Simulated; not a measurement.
## F_N (+1) in a 126-atom cell of Si3N4 (P6_3/m)

Aim: the structure, spin and electronic states of F_N in Si3N4 (P6_3/m) with charge +1. The model is a cell of 126 host atoms with 1 N taken out and 1 F put in.

Method: plane-wave PAW DFT, PBEsol; relaxation and single points of a defect supercell at fixed charge in a uniform background.

## 1. Set-up

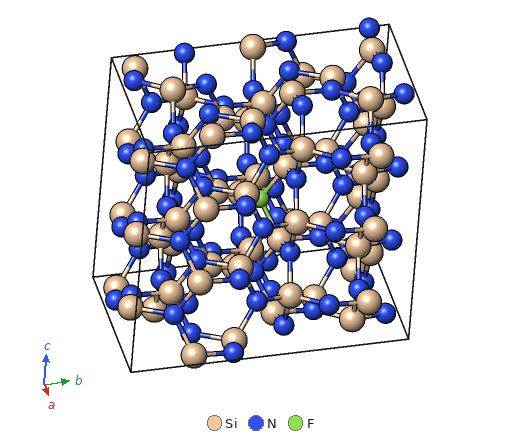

Start, viewed slightly off an axis; silicon light orange, nitrogen blue, fluorine green. Bonds to atoms that aren't drawn are left out. Some periodic images of atoms are drawn too.

The cell holds 126 atoms: 54 Si, 71 N and 1 F. Cell: a = 13.206 Å, b = 13.206 Å, c = 8.731 Å, α = 90.0°, β = 90.0°, γ = 120.0°. It derives from Si3N4 (space group P6_3/m). Nearest the centre at fractional (0.576, 0.453, 0.583): F83 at 0.00 Å, Si101 at 1.74 Å, Si59 at 1.74 Å, Si56 at 1.74 Å, N62 at 2.78 Å, N123 at 2.82 Å, N81 at 2.82 Å, N116 at 2.82 Å. The cell carries charge +1.

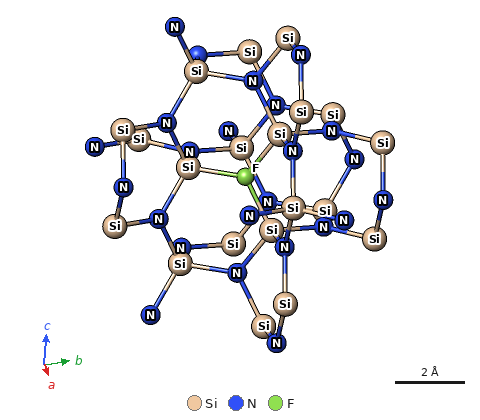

The atoms within 5 Å of the centre.

Known beforehand: the electronic dielectric constant, (4.29, 4.29, 4.37), and the static one, (8.29, 8.29, 8.25), from a response run on this crystal (DFPT, PBEsol) at that run's own cell.

The cell's shortest repeat is 8.7 Å.

The run is spin-polarised, with the moment locked to 1 μB.

## 2. Geometry, PBEsol

Each atom starts 0.05 Å or so off its site in a random direction: a symmetric start keeps its symmetry, and would miss off-centre moves and Jahn–Teller distortions. Forces are taken at one point at (¼, ¼, ¼). The cell holds 1 electron fewer than the neutral one, with a uniform background that keeps it neutral on the whole. The electron count is odd, so at least one spin is unpaired; this run locks the moment at 1 μB.

Contents of qp1_M1.relax/input.yaml:

```yaml
crystal:
  lattice:
    - [11.43668588, 6.60297367, 0.0]
    - [-11.43668588, 6.60297367, 0.0]
    - [0.0, 0.0, 2.91025578]
  atoms:
    - { symbol: Si, position: [0.01950046, 0.80655545, 0.75] }
    - { symbol: Si, position: [0.3528338, 0.47322211, 0.75] }
    - { symbol: Si, position: [0.68616713, 0.13988878, 0.75] }
    - { symbol: Si, position: [0.21294502, 0.01950046, 0.25] }
    - { symbol: Si, position: [0.54627835, 0.68616713, 0.25] }
    - { symbol: Si, position: [0.87961168, 0.3528338, 0.25] }
    - { symbol: Si, position: [0.13988878, 0.45372165, 0.25] }
    - { symbol: Si, position: [0.47322211, 0.12038832, 0.25] }
    - { symbol: Si, position: [0.80655545, 0.78705498, 0.25] }
    - { symbol: Si, position: [0.19344455, 0.21294502, 0.75] }
    - { symbol: Si, position: [0.52677789, 0.87961168, 0.75] }
    - { symbol: Si, position: [0.86011122, 0.54627835, 0.75] }
    - { symbol: Si, position: [0.12038832, 0.6471662, 0.75] }
    - { symbol: Si, position: [0.45372165, 0.31383287, 0.75] }
    - { symbol: Si, position: [0.78705498, 0.98049954, 0.75] }
    - { symbol: Si, position: [0.31383287, 0.86011122, 0.25] }
    - { symbol: Si, position: [0.6471662, 0.52677789, 0.25] }
    - { symbol: Si, position: [0.98049954, 0.19344455, 0.25] }
    - { symbol: "N", position: [0.0, 0.66666667, 0.75] }
    - { symbol: "N", position: [0.33333333, 0.33333333, 0.75] }
    - { symbol: "N", position: [0.66666667, 0.0, 0.75] }
    - { symbol: "N", position: [0.0, 0.33333333, 0.25] }
    - { symbol: "N", position: [0.33333333, 0.0, 0.25] }
    - { symbol: "N", position: [0.66666667, 0.66666667, 0.25] }
    - { symbol: "N", position: [0.21345843, 0.45653274, 0.75] }
    - { symbol: "N", position: [0.54679176, 0.12319941, 0.75] }
    - { symbol: "N", position: [0.8801251, 0.78986608, 0.75] }
    - { symbol: "N", position: [0.09025902, 0.8801251, 0.25] }
    - { symbol: "N", position: [0.42359235, 0.54679176, 0.25] }
    - { symbol: "N", position: [0.75692569, 0.21345843, 0.25] }
    - { symbol: "N", position: [0.12319941, 0.57640765, 0.25] }
    - { symbol: "N", position: [0.45653274, 0.24307431, 0.25] }
    - { symbol: "N", position: [0.78986608, 0.90974098, 0.25] }
    - { symbol: "N", position: [0.21013392, 0.09025902, 0.75] }
    - { symbol: "N", position: [0.54346726, 0.75692569, 0.75] }
    - { symbol: "N", position: [0.87680059, 0.42359235, 0.75] }
    - { symbol: "N", position: [0.1198749, 0.21013392, 0.25] }
    - { symbol: "N", position: [0.45320824, 0.87680059, 0.25] }
    - { symbol: "N", position: [0.78654157, 0.54346726, 0.25] }
    - { symbol: "N", position: [0.24307431, 0.78654157, 0.75] }
    - { symbol: "N", position: [0.57640765, 0.45320824, 0.75] }
    - { symbol: "N", position: [0.90974098, 0.1198749, 0.75] }
  supercell: [1, 1, 3]
  defects: [{ substitution: { at: 82, symbol: F } }]
total_charge: 1
basis:
  ecutwfc: 420
  xc_grid: 2
hamiltonian:
  xc: pbesol
  pseudopotentials: { kind: paw, paw: { folder: soft_1 }, xc_functional: pbe }
kpoints:
  mp_grid: { grid: [1, 1, 1], shift: [0.25, 0.25, 0.25] }
magnetization:
  spin_polarized: true
  initial_magnetization: 1
  spin_locking: { lock_magnetization: hard }
scf:
  occupations: { method: fixed }
  max_iter: 100
output:
  forces: true
  charged_corrections: { epsilon: [4.29, 4.29, 4.37], static_epsilon: [8.29, 8.29, 8.25] }
relax:
  f_tol: 0.02
  max_steps: 80
  random_displacement: { amplitude: 0.05, seed: 9579 }
checkpoint:
  write: "../qp1_M1.relax.run"
  compress: false
  write_wavefunctions: true
  write_every: 100000
```

Started as:

```sh
$ dft run input.yaml --threads 8 --pin off --max-ram 22609MiB --backend cpu --events-out ev --progress --plain --runs-dir out
```

Numbers of over 12 decimals in the logs are rounded to 6 here.

What it wrote:

```text
[... repeated set-up lines and file paths are left out, and long positions are rounded to six places ...]
Engine: dft, aarch64-unknown-linux-gnu
Pseudopotentials: kind: paw
Pseudopotential: Si, paw, valence charge 4, recommended cutoff 420 eV (normal), soft_1/Si.paw
Pseudopotential: N, paw, valence charge 5, recommended cutoff 420 eV (normal), soft_1/N.paw
Pseudopotential: F, paw, valence charge 7, recommended cutoff 420 eV (normal), soft_1/F.paw
Functional definition: PBEsol
  exchange = pbesol_x
  correlation = pbesol_c
Crystal: 126 atoms, lattice volume = 1318.628 Å³
Basis set: ecut = 420 eV, 25805 PW (Γ), exchange–correlation on 180×180×120 points (8 copies of the dense FFT grid, shifted against one another)
Bands: 415, of which v1, the nominal top of the filled ones, is band 289 counted from 1 (288 counted from 0)
Symmetry: 1 space group operations
k-points: 1
Non-local potential: Si, projectors of the file, l = 0: 2, l = 1: 2, l = 2: 1
Non-local potential: N, projectors of the file, l = 0: 2, l = 1: 2, l = 2: 1
Non-local potential: F, projectors of the file, l = 0: 2, l = 1: 2, l = 2: 1
PAW form: soft (Blöchl's): semilocal exchange-correlation on the pseudo side does not see the compensation charge
PAW frozen core: Si, regenerated for the run's functional, and the local potential with it (the file was generated under x = pbe(κ = 0.804, μ = 0.219515), c = pbe(β = 0.066725))
PAW frozen core: N, regenerated for the run's functional, and the local potential with it (the file was generated under x = pbe(κ = 0.804, μ = 0.219515), c = pbe(β = 0.066725))
PAW frozen core: F, regenerated for the run's functional, and the local potential with it (the file was generated under x = pbe(κ = 0.804, μ = 0.219515), c = pbe(β = 0.066725))
PAW one-centre angular grid: Si, 110 points (default); XC on 64 Gauss nodes
PAW one-centre angular grid: N, 110 points (default); XC on 64 Gauss nodes
PAW one-centre angular grid: F, 110 points (default); XC on 64 Gauss nodes
Initial density: superposition of atomic densities (chi_scale 0.1, normalization cell, long waves kept (reshape's long-wave potential 0.56 eV rms))
Starting moments: Σ|m| = 1 μB on 126 of 126 sites
Initial wavefunctions: pseudopotential atomic-orbital guess
Functional: x = pbesol(κ = 0.804, μ = 0.123457), c = pbesol(β = 0.046)
SCF iter   1: F=—  HF=-61502.078241 eV  |F-HF|=—  |Δ(HF+E_count)|=         —  Δρ=7.98e-2 (↑7.94e-2 ↓7.98e-2)  dr2=3.91e2  dr2_m=1.36e-2  M=1.000 μB ∫|m|=1.003 μB  β_m=0.30  ethr=3.10e-3  ⟨swp⟩=6.0  Hψ=3314  notcnv=0  defer=240
preconditioner: auto → Resta (q_TF=auto, 2.377 Å⁻¹)  ε∞=3.6  [insulator: Δε(μ)=0.067 eV  Ē_g=15.371 eV  n_scr=282 (ndim 8)  ℏωp=24.6 eV  f_vac=0.009  ε∞_Penn≈3.6]
spin=Collinear: Resta preconditioning applied to the charge; magnetization (m = ρ↑ − ρ↓) channel mixes plain (no charge-response kernel on spin).
SCF iter   2: F=—  HF=-61410.999048 eV  |F-HF|=—  |Δ(HF+E_count)|=    9.11e1  Δρ=3.90e-2 (↑3.83e-2 ↓3.90e-2)  dr2=9.27e1  dr2_m=3.32e-2  M=1.000 μB ∫|m|=1.011 μB  β_m=0.42  ethr=3.10e-3  ⟨swp⟩=4.5  Hψ=2195  notcnv=0  defer=245
SCF iter   3: F=—  HF=-61385.338365 eV  |F-HF|=—  |Δ(HF+E_count)|=    2.57e1  Δρ=1.53e-2 (↑1.51e-2 ↓1.53e-2)  dr2=8.32e0  dr2_m=1.17e-2  M=1.000 μB ∫|m|=1.025 μB  β_m=0.54  ethr=3.10e-3  ⟨swp⟩=7.0  Hψ=2322  notcnv=0  defer=247
SCF iter   4: F=—  HF=-61383.690618 eV  |F-HF|=—  |Δ(HF+E_count)|=    1.65e0  Δρ=6.25e-3 (↑6.25e-3 ↓6.19e-3)  dr2=1.21e0  dr2_m=2.52e-3  M=1.000 μB ∫|m|=1.034 μB  β_m=0.59  ethr=1.44e-3  ⟨swp⟩=7.5  Hψ=1909  notcnv=0  defer=248
SCF iter   5: F=—  HF=-61383.529955 eV  |F-HF|=—  |Δ(HF+E_count)|=   1.61e-1  Δρ=1.37e-3 (↑1.34e-3 ↓1.37e-3)  dr2=9.52e-2  dr2_m=2.16e-4  M=1.000 μB ∫|m|=1.041 μB  β_m=0.78  ethr=2.09e-4  ⟨swp⟩=5.5  Hψ=1440  notcnv=0  defer=249
SCF iter   6: F=—  HF=-61383.548740 eV  |F-HF|=—  |Δ(HF+E_count)|=   1.88e-2  Δρ=3.91e-4 (↑3.91e-4 ↓3.80e-4)  dr2=1.01e-2  dr2_m=1.38e-5  M=1.000 μB ∫|m|=1.041 μB  β_m=0.83  ethr=1.65e-5  ⟨swp⟩=7.5  Hψ=1401  notcnv=0  defer=249
SCF iter   7: F=—  HF=-61383.555099 eV  |F-HF|=—  |Δ(HF+E_count)|=   6.36e-3  Δρ=2.29e-4 (↑2.29e-4 ↓2.24e-4)  dr2=3.00e-3  dr2_m=5.31e-6  M=1.000 μB ∫|m|=1.041 μB  β_m=0.81  ethr=1.75e-6  ⟨swp⟩=3.0  Hψ=1169  notcnv=0  defer=249
SCF iter   8: F=—  HF=-61383.555745 eV  |F-HF|=—  |Δ(HF+E_count)|=   6.45e-4  Δρ=7.63e-5 (↑7.63e-5 ↓7.11e-5)  dr2=3.61e-4  dr2_m=1.49e-6  M=1.000 μB ∫|m|=1.041 μB  β_m=0.87  ethr=5.19e-7  ⟨swp⟩=2.5  Hψ=1412  notcnv=0  defer=249
SCF iter   9: F=—  HF=-61383.556160 eV  |F-HF|=—  |Δ(HF+E_count)|=   4.15e-4  Δρ=2.35e-5 (↑2.35e-5 ↓2.32e-5)  dr2=3.66e-5  dr2_m=2.06e-7  M=1.000 μB ∫|m|=1.041 μB  β_m=0.93  ethr=6.26e-8  ⟨swp⟩=2.5  Hψ=1166  notcnv=0  defer=249
SCF iter  10: F=—  HF=-61383.556203 eV  |F-HF|=—  |Δ(HF+E_count)|=   4.28e-5  Δρ=1.53e-5 (↑1.53e-5 ↓1.45e-5)  dr2=1.08e-5  dr2_m=1.46e-8  M=1.000 μB ∫|m|=1.040 μB  β_m=0.80  ethr=1.73e-9  ⟨swp⟩=4.5  Hψ=2428  notcnv=0
SCF iter  11: F=-61383.556202 eV  HF=-61383.556202 eV  |F-HF|=1.24e-7  |Δ(HF+E_count)|=   5.51e-7  Δρ=3.16e-6 (↑3.00e-6 ↓3.16e-6)  dr2=4.75e-7  dr2_m=6.36e-9  M=1.000 μB ∫|m|=1.040 μB  ethr=1.73e-9  ⟨swp⟩=3.5  Hψ=1991  notcnv=0
SCF 1 converged in 11 iterations: F = -61383.556202 eV  dr2 = 4.75e-7
  greatest PAW one-centre occupation: 0.967 electrons in one spin orbital (limit 2), on the F atom at site 82 (counted from 0), in its partial waves of l = 0
relax step   1: F+E_penalty+E_count = -61383.55620241 eV  Δ(F+E_penalty+E_count) = +0.000e0 eV  max|allowed force component| = 7.126e0 eV/Å  Δτ_max = 0.0000 Å  (11 SCF iters, dr2 threshold 1.00e-5 eV, accepted)
[... the SCF cycles and remarks between the steps are left out from here to the last step ...]
relax step   2: F+E_penalty+E_count = -61387.74985185 eV  Δ(F+E_penalty+E_count) = -4.194e0 eV  max|allowed force component| = 4.390e0 eV/Å  Δτ_max = 0.0840 Å  (6 SCF iters, dr2 threshold 1.00e-4 eV, accepted)
relax step   3: F+E_penalty+E_count = -61390.22355838 eV  Δ(F+E_penalty+E_count) = -2.474e0 eV  max|allowed force component| = 8.077e-1 eV/Å  Δτ_max = 0.1888 Å  (6 SCF iters, dr2 threshold 1.00e-4 eV, accepted)
relax step   4: F+E_penalty+E_count = -61390.49984201 eV  Δ(F+E_penalty+E_count) = -2.763e-1 eV  max|allowed force component| = 9.995e-1 eV/Å  Δτ_max = 0.1616 Å  (6 SCF iters, dr2 threshold 4.08e-5 eV, accepted)
relax step   5: F+E_penalty+E_count = -61390.68784899 eV  Δ(F+E_penalty+E_count) = -1.880e-1 eV  max|allowed force component| = 6.914e-1 eV/Å  Δτ_max = 0.1951 Å  (6 SCF iters, dr2 threshold 6.24e-5 eV, accepted)
[...]
relax step  10: F+E_penalty+E_count = -61390.97847925 eV  Δ(F+E_penalty+E_count) = -7.237e-3 eV  max|allowed force component| = 4.029e-1 eV/Å  Δτ_max = 0.0971 Å  (5 SCF iters, dr2 threshold 3.33e-5 eV, accepted)
relax step  11: F+E_penalty+E_count = -61391.00366834 eV  Δ(F+E_penalty+E_count) = -2.519e-2 eV  max|allowed force component| = 3.392e-1 eV/Å  Δτ_max = 0.1500 Å  (6 SCF iters, dr2 threshold 5.90e-5 eV, accepted)
relax step  12: F+E_penalty+E_count = -61391.04706127 eV  Δ(F+E_penalty+E_count) = -4.339e-2 eV  max|allowed force component| = 3.867e-1 eV/Å  Δτ_max = 0.0791 Å  (5 SCF iters, dr2 threshold 8.15e-5 eV, accepted)
relax step  13: F+E_penalty+E_count = -61390.99447023 eV  Δ(F+E_penalty+E_count) = +5.259e-2 eV  max|allowed force component| = 6.951e-1 eV/Å  Δτ_max = 0.1976 Å  (6 SCF iters, dr2 threshold 1.00e-4 eV, rejected (line search))
relax step  14: F+E_penalty+E_count = -61391.07597104 eV  Δ(F+E_penalty+E_count) = -2.891e-2 eV  max|allowed force component| = 2.881e-1 eV/Å  Δτ_max = 0.0932 Å  (9 SCF iters, accepted)
relax step  15: F+E_penalty+E_count = -61391.09213063 eV  Δ(F+E_penalty+E_count) = -1.616e-2 eV  max|allowed force component| = 6.065e-2 eV/Å  Δτ_max = 0.0762 Å  (5 SCF iters, dr2 threshold 4.60e-5 eV, accepted)
relax step  16: F+E_penalty+E_count = -61391.09389739 eV  Δ(F+E_penalty+E_count) = -1.767e-3 eV  max|allowed force component| = 3.338e-2 eV/Å  Δτ_max = 0.0315 Å  (7 SCF iters, accepted)
relax step  17: F+E_penalty+E_count = -61391.09413102 eV  Δ(F+E_penalty+E_count) = -2.336e-4 eV  max|allowed force component| = 2.054e-2 eV/Å  Δτ_max = 0.0133 Å  (6 SCF iters, accepted)
SCF iter   1: F=—  HF=-61391.095030 eV  |F-HF|=—  |Δ(HF+E_count)|=         —  Δρ=1.32e-4 (↑1.16e-4 ↓1.32e-4)  dr2=5.07e-4  dr2_m=1.30e-5  M=1.000 μB ∫|m|=1.035 μB  β_m=0.30  ethr=8.39e-7  ⟨swp⟩=5.0  Hψ=1591  notcnv=0  defer=249
SCF iter   2: F=—  HF=-61391.094933 eV  |F-HF|=—  |Δ(HF+E_count)|=   9.68e-5  Δρ=8.99e-5 (↑8.03e-5 ↓8.99e-5)  dr2=2.42e-4  dr2_m=6.73e-6  M=1.000 μB ∫|m|=1.035 μB  β_m=0.62  ethr=8.79e-8  ⟨swp⟩=2.0  Hψ=1274  notcnv=0  defer=242
SCF iter   3: F=—  HF=-61391.094846 eV  |F-HF|=—  |Δ(HF+E_count)|=   8.75e-5  Δρ=1.05e-5 (↑1.05e-5 ↓9.71e-6)  dr2=3.43e-6  dr2_m=6.84e-8  M=1.000 μB ∫|m|=1.035 μB  β_m=0.68  ethr=4.19e-8  ⟨swp⟩=2.0  Hψ=1162  notcnv=0  defer=242
SCF iter   4: F=—  HF=-61391.094364 eV  |F-HF|=—  |Δ(HF+E_count)|=   4.82e-4  Δρ=3.52e-6 (↑3.52e-6 ↓3.31e-6)  dr2=5.14e-7  dr2_m=6.51e-9  M=1.000 μB ∫|m|=1.035 μB  β_m=0.76  ethr=5.95e-10  ⟨swp⟩=2.5  Hψ=1166  notcnv=0  defer=242
SCF iter   5: F=-61391.094364 eV  HF=-61391.094364 eV  |F-HF|=2.63e-9  |Δ(HF+E_count)|=   7.28e-8  Δρ=1.26e-6 (↑1.24e-6 ↓1.26e-6)  dr2=7.98e-8  dr2_m=3.92e-10  M=1.000 μB ∫|m|=1.035 μB  ethr=1.73e-11  ⟨swp⟩=4.0  Hψ=2423  notcnv=0
SCF 18 converged in 5 iterations: F = -61391.094364 eV  dr2 = 7.98e-8
relax step  18: F+E_penalty+E_count = -61391.09436422 eV  Δ(F+E_penalty+E_count) = -2.332e-4 eV  max|allowed force component| = 3.505e-3 eV/Å  Δτ_max = 0.0070 Å  (5 SCF iters, accepted)
NSCF: frozen V_eff on 1 k-points
the band table was solved once a step of the walk had ended and its energy, with any forces and stress, was formed, with the checks that follow a solve (4291 applications of the Hamiltonian). They found nothing against the state; [...]
SCF converged after 5 iterations
Magnetization: 1.0000 μB (289.0000 up, 288.0000 down)
Absolute magnetization: 1.0373 μB (∫|ρ↑−ρ↓|, with the PAW one-centre terms)
Spin contamination: 0.0020 ħ² per cell (⟨S²⟩ above its minimum at these occupations)
Per-site moments (μB) at R_I (Å): [(2.458889666131835e-5, 0.716257), (1.2313089168857025e-5, 0.716217), (1.1136751527728518e-5, 0.714286), [... 123 left out ...]
Free energy (F): -61391.094364 eV
Harris-Foulkes:  -61391.094364 eV  (|F-HF|=2.63e-9)
Internal energy: -61391.094364 eV  (E = F + TS)
E sigma→0 (E₀):  -61391.094364 eV
Fermi energy:    9.886006 (↑ 9.886006, ↓ 7.884997) eV
--- Per-component energies (eV) ---
  E_band       = 440.208110
  E_kinetic    = 12008.347306
  E_local      = -18802.363038  (includes V_loc(G=0)·N_el)
  E_nonlocal   = 3723.360926
  E_hartree    = 6651.950074
  E_xc         = -7382.380960
  E_vxc        = -8143.526782  (∫ρ·V_xc dr)
  E_paw        = -35869.054153  (= ΣΔE_a)
  E_vpaw       = -1649.576146  (= ΣTr[D̂ρ^β])
  E_aug_tail   = 0.064407  (compensation charges beyond the density's cutoff)
  E_ewald      = -21724.760662
  E_core_change = 3.741736  (= ΣΔE_core)
  E_smearing   = -0.000000  (= −TS)
  E_closure    = -0.000000  (closes the sum)
  E_deformation_potential = 16.263306  (in the stress; not in F)
  Σ components = -61391.094364   (vs F -61391.094364, Δ=0.00e0)
--- Forces (eV/Å), atoms counted from 1 ---
  atom   1  Si    -0.00070183     0.00088719     0.00089012
  atom   2  Si    -0.00067936     0.00068780    -0.00126232
  [... 53 atoms left out ...]
  atom  56  Si     0.00164518    -0.00092473    -0.00350521
  [... 2 atoms left out ...]
  atom  59  Si    -0.00015521    -0.00246451     0.00160178
  [... 2 atoms left out ...]
  atom  62  N     -0.00034962    -0.00016394     0.00075775
  [... 11 atoms left out ...]
  atom  74  N      0.00025749    -0.00101802     0.00160583
  [... 6 atoms left out ...]
  atom  81  N     -0.00139058     0.00116571     0.00296652
  [... 1 atom left out ...]
  atom  83  F      0.00087094     0.00011999    -0.00131965
  [... 17 atoms left out ...]
  atom 101  Si     0.00181950    -0.00059040     0.00118631
  [... 6 atoms left out ...]
  atom 108  N      0.00053944    -0.00059765    -0.00062215
  [... 7 atoms left out ...]
  atom 116  N     -0.00046434    -0.00131254    -0.00047219
  [... 6 atoms left out ...]
  atom 123  N      0.00078343     0.00054679    -0.00068835
  [... 3 atoms left out ...]
  max |Σ_I F_I| component: 4.82e-5 eV/Å
--- Charged-cell corrections in eV (Makov–Payne, q = +1.000 e, ε = [8.290, 8.290, 8.250]) ---
  F (periodic)     = -61391.094364  (uncorrected; the corrections below are reported, never added to it)
  E_corr1          = +0.218289  (monopole, q²α_M/2ε̄L, of the cell on which ε is isotropic)
  F Makov-Payne    = -61390.876075  (F + E_corr1; no measured alignment; for a localised charge, not one spread in a band: unchecked)
  no potential alignment in this run, which stands beside a crystal: run the host's input off dft write-host-input, and read the two finished runs by dft place-levels (neither reads a slab, a wire or a sheet, whose cell leaves a vacuum)
--- Band table (eV) ---
  k-point 0 ↑: bands = ["-17.1128", "-10.0194", "-9.6981", "-9.6520", [... 407 left out ...] "17.1221", "17.1475", "17.1754", "17.1919"]
  k-point 0 ↓: bands = ["-16.9755", "-10.0182", "-9.6903", "-9.6507", [... 407 left out ...] "17.1315", "17.1617", "17.1879", "17.2026"]
--- Relaxed structure (18 steps of the walk, 16 accepted, 0 SCFs on fresh bases) ---
  F+E_penalty+E_count = -61391.09436422 eV   max|allowed force component| = 3.505e-3 eV/Å
  atoms:
    - { symbol: Si, position: [0.020247, 0.808605, 0.252165] }
    - { symbol: Si, position: [0.352717, 0.473025, 0.250260] }
    [... 53 atoms left out ...]
    - { symbol: Si, position: [0.392001, 0.250585, 0.579181] }
    [... 2 atoms left out ...]
    - { symbol: Si, position: [0.648371, 0.528668, 0.405193] }
    [... 2 atoms left out ...]
    - { symbol: N, position: [0.324123, 0.330302, 0.583329] }
    [... 11 atoms left out ...]
    - { symbol: N, position: [0.447502, 0.232265, 0.410458] }
    [... 6 atoms left out ...]
    - { symbol: N, position: [0.784197, 0.541035, 0.419861] }
    [... 1 atom left out ...]
    - { symbol: F, position: [0.547339, 0.437188, 0.524819] }
    [... 17 atoms left out ...]
    - { symbol: Si, position: [0.655196, 0.534219, 0.757660] }
    [... 6 atoms left out ...]
    - { symbol: N, position: [0.669680, 0.671946, 0.758146] }
    [... 7 atoms left out ...]
    - { symbol: N, position: [0.453860, 0.239572, 0.746573] }
    [... 6 atoms left out ...]
    - { symbol: N, position: [0.793012, 0.548432, 0.754950] }
    [... 3 atoms left out ...]
```

Run time: 9.3 min. Hardware: 8 threads of Arm Neoverse V2, shared host; peak memory 5.6 GiB; 71 min of CPU time.

(Continued in part 2 of 2.)

[Logs are printed without paths, hosts, clocks, repeated set-up lines and the standing remarks that a program may print on its own settings, such as how far it seeks lower states.]

[Hosts, paths, dates, database ids (printed as entryN), source tags and the programs' standing remarks are cut or masked in the printed files.]

[A defect's name tells the site on which it was built; relaxed atoms can leave that site.]

[For some hosts the program warned that the k-mesh of the response run may be too coarse for force constants and the static dielectric constant; such warnings are not shown here.]
